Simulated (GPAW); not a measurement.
# The Y L₃ edge of YTe beside the emission into the same level

YTe, cubic, space group Fm3̄m (No. 225), a = 6.080 Å. The nearest neighbours of the Y atom in question are six Te at 3.04 Å. The Y L₃ edge was computed with LDA in GPAW, from dipole transitions into the empty bands. The core level stays filled, so the final states are those of the ground state. Each line is drawn as a Gaussian of 1.5 eV full width that widens to 3.5 eV at 25 eV.

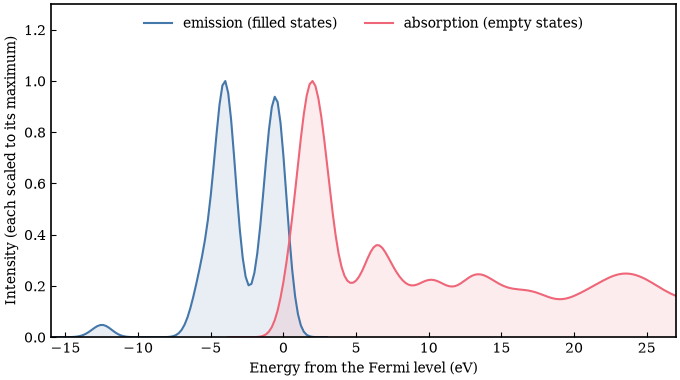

The emission is strongest 4.0 eV below the Fermi level, the absorption 2.0 eV above it. There is no gap on the mesh used, so the filled and empty parts meet. Both parts show the d and s character at the Y atom: emission that of the filled bands, absorption that of the empty ones. Such bands belong to the neighbours as well. Only the L₃ part is shown: the L₂ edge isn't added. Part of the fall towards the end of the range may be lost weight, since the method's partial waves grow incomplete there. The missing core hole would change the absorption, in the first few eV most of all.

Run times and hardware (GPAW, LDA, YTe, 2 atoms, cutoff 430 eV), all on 4 MPI ranks of Intel Xeon Platinum 8375C at 2.90GHz (Ice Lake), shared host:

| run | k-mesh | spectrum's k-mesh | empty bands | wall time |
| --- | --- | --- | --- | --- |
| SCF | 7×7×7 | – | – | 5.1 s |
| core-level spectrum | 10×10×10 | 7×7×7 | 42 | 20 s |
